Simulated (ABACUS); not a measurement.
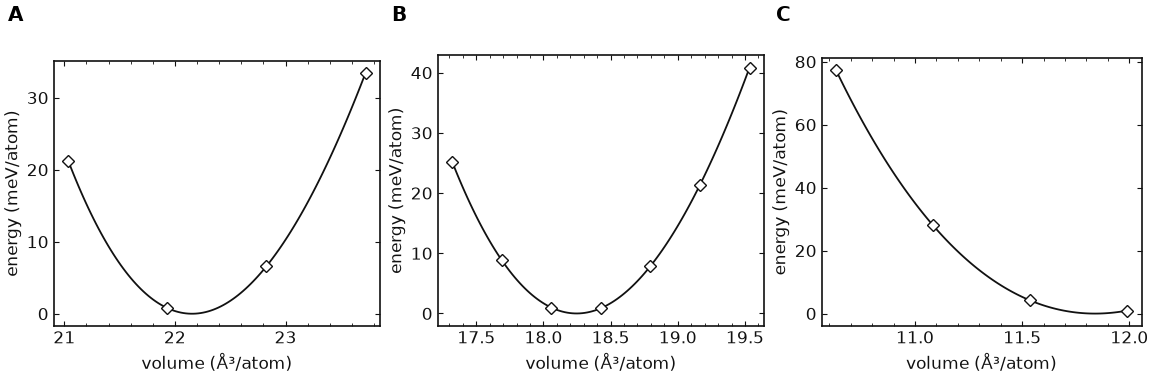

Each panel shows the energy against volume for one of these solids: GaN, P6_3mc (No. 186); Hf, P6_3/mmc (No. 194); Nb, Im-3m (No. 229).

Computed with ABACUS 3.10.1: DFT in plane waves or numerical atomic orbitals with pseudopotentials, spinors without magnetism; energies at scaled volumes of the given cell, shape and fractions fixed, counted from the fit's minimum, third-order Birch-Murnaghan fit. Level: PBE, spin-orbit coupling, no spin polarisation.

> Which panel belongs to which solid?

A is Hf (energy from 0.78 meV/atom to 33.40 meV/atom, V0 22.16 Å³/atom, B0 109 GPa); B is Nb (energy from 0.92 meV/atom to 40.83 meV/atom, V0 18.25 Å³/atom, B0 159 GPa); C is GaN (energy from 0.95 meV/atom to 77.22 meV/atom, V0 11.84 Å³/atom, B0 165 GPa).

For GaN, limits of the calculation: home made orbitals; shape and atomic fractions are frozen while scaling, which makes layered, chain and framework solids too stiff.

For Hf, limits of the calculation: coarse k mesh; home made orbitals; shape and atomic fractions are frozen while scaling, which makes layered, chain and framework solids too stiff.

For Nb, limits of the calculation: coarse k mesh; home made orbitals.

Timing: 16 of the runs behind this (PBE equation of state with spin-orbit coupling) needed 12 s to 1.7 min of wall time each (median 26 s), on 4 MPI ranks of Intel Xeon Platinum 8375C (Ice Lake) or Intel Xeon Platinum 8488C (Sapphire Rapids). Launch command of the longest: `OMP_NUM_THREADS=1 mpirun -np 4 abacus > log`. The hosts were shared, so the times are rough.
